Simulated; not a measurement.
# VRu: a test of stability by relaxation and further scans, part 3 of 3

Aim: for VRu, disturb the structure and relax it again.

DFT PBE, scalar-relativistic, plane waves, PAW. Earlier steps stand in the parts before.

## 12. The disturbance

Atom 1 moved 0.15 Å. Displacements in the unstrained cell, with the mean shift removed:

```
atom  ux (Å)  uy (Å)  uz (Å)
  V1   0.018   0.041   0.060
 Ru2  -0.018  -0.041  -0.060
```

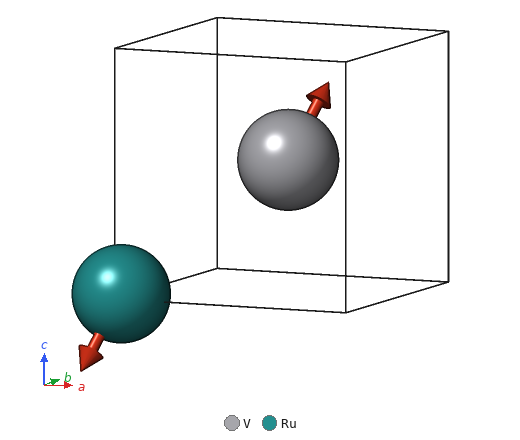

The displacements as arrows, enlarged. Each atom of the cell is drawn once.

## 13. The disturbed cell, one point

The input, input.yaml:

```yaml
crystal:
  lattice:
    - [3.0046631268, 0.0, 0.0]
    - [0.0, 3.0046631268, 0.0]
    - [0.0, 0.0, 3.0049408399]
  atoms:
    - { symbol: V, position: [0.5060213127, 0.5136168422, 0.5200327922] }
    - { symbol: Ru, position: [-0.0060213127, -0.0136168422, -0.0200327922] }
basis:
  ecutwfc: 420
kpoints:
  mp_grid: { grid: [12, 12, 12] }
hamiltonian:
  xc: pbe
scf:
  occupations: { method: gaussian, width: 0.15 }
output:
  forces: true
  stress: true
  eigenvalues: true
```

On the command line:

```console
> dft run input.yaml --threads 1 --pin off --max-ram 2560MiB --backend cpu --events-out ev --progress --plain --runs-dir out
```

The program printed (excerpt; [...] marks lines left out):

```text
Warning: RAYON_NUM_THREADS=1 ignored (pool sized by the plan → 1); use --threads N
[...]
Pseudopotentials: kind: paw
Pseudopotential: V, paw, valence charge 13, recommended cutoff 420 eV (normal), V.paw
Pseudopotential: Ru, paw, valence charge 16, recommended cutoff 420 eV (normal), Ru.paw
Functional definition: PBE
[...]
Crystal: 2 atoms, lattice volume = 27.129 Å³
[...]
--- Stress (GPa, compression-positive) ---
        1.381829       0.154886       0.238391
        0.154886       1.541328       0.578662
        0.238390       0.578661       1.577428
  P = ⅓ Tr σ = 1.5002 GPa (15.002 kbar)
--- Band table (eV; the first three rows and the last of 868) ---
  k-point 0: bands = ["-52.6063", "-44.1461", "-22.5579", "-22.5447", "-22.5241", "-17.8854", "-17.8847", "-17.8812", "12.6981", "14.9842", "15.0478", "18.4604", "18.6129", "18.6148", "21.1952", "21.3106", "22.7576", "22.7704", "22.9423"]
[...]
```

Wall time 40 s (1 thread of Arm Neoverse V2, shared host); peak memory 0.72 GiB.

## 14. Outcome

What follows sums up all 3 parts. Changes of volume or cell count from the first structure of part 1.

| quantity | value |
| --- | --- |
| cost of the disturbance (test of stability by relaxation, step 8) | 247.1 meV/atom |
| end of the relaxation, from the reference (test of stability by relaxation, step 8) | +0.0 meV/atom |
| final space group (test of stability by relaxation, step 8) | Pm-3m (tolerance 0.05 Å; reference Pm-3m) |
| volume change (test of stability by relaxation, step 8) | +0.03 % |
| step 3, run with xc lda+u (against step 2) | refused |
| step 10, run with xc_grid 1, mp_grid.grid [6, 6, 6] (against step 9) | +5.7 meV/atom; the largest force goes from 3.12 to 3.18 eV/Å |

In words: Test of stability by relaxation, step 8: the relaxation returns to the undisturbed structure, within 1.5 meV/atom: a sign of a true local minimum against this disturbance.
